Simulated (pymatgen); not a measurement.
# CaZn seen with X-rays and with neutrons

CaZn in the cubic space group Fm3̄m; a = 6.177 Å (computed by DFT). Both patterns were computed from this one structure by kinematic theory, for Cu Kα radiation (1.5418 Å) and neutrons of 1.622 Å (nuclear scattering alone). The axis d doesn’t depend on the wavelength, so lines of the same planes stand at the same place.

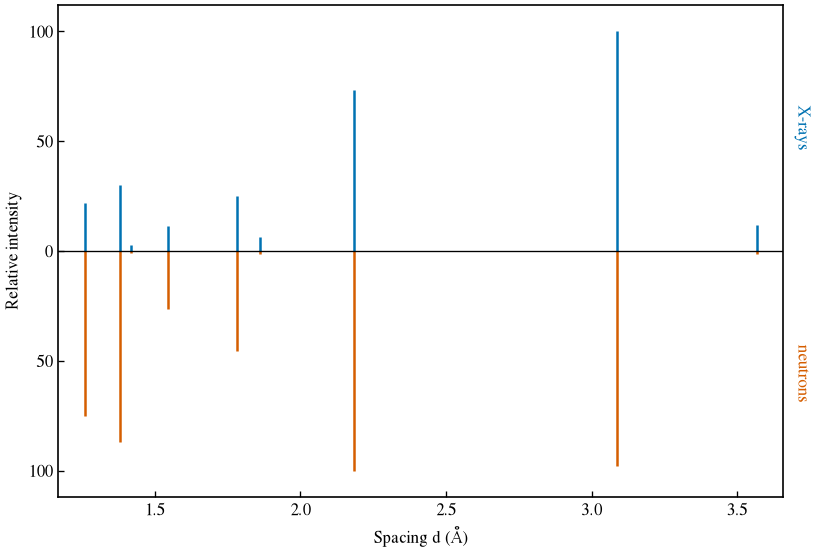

In the range that both cover, (200) (d = 3.089 Å) is the strongest line with X-rays and (220) (d = 2.184 Å) with neutrons. (420) goes from 30 % with X-rays to 87 % with neutrons. X-rays scatter from electrons, so Zn with 30 of them outweighs Ca with 20, and the atoms' scattering falls off towards small d. Neutrons scatter from nuclei, without such a fall-off, and with scattering lengths that have nothing to do with the number of electrons: 5.7 fm for Zn and 4.7 fm for Ca. The X-ray pattern was computed with the atoms at rest, the neutron pattern with B factors of 0.3 to 0.4 Å². Both patterns are scaled to their strongest line in the range shown; lines under about 0.5 % are missing. Whether CaZn takes this structure at room conditions isn't tested here.

Measured cost of the runs behind these results (pymatgen, CaZn), all on 1 thread of Arm Neoverse V2, shared host:

| run | wall time |
| --- | --- |
| X-ray powder pattern | 1.2 s |
| neutron powder pattern | 1.2 s |
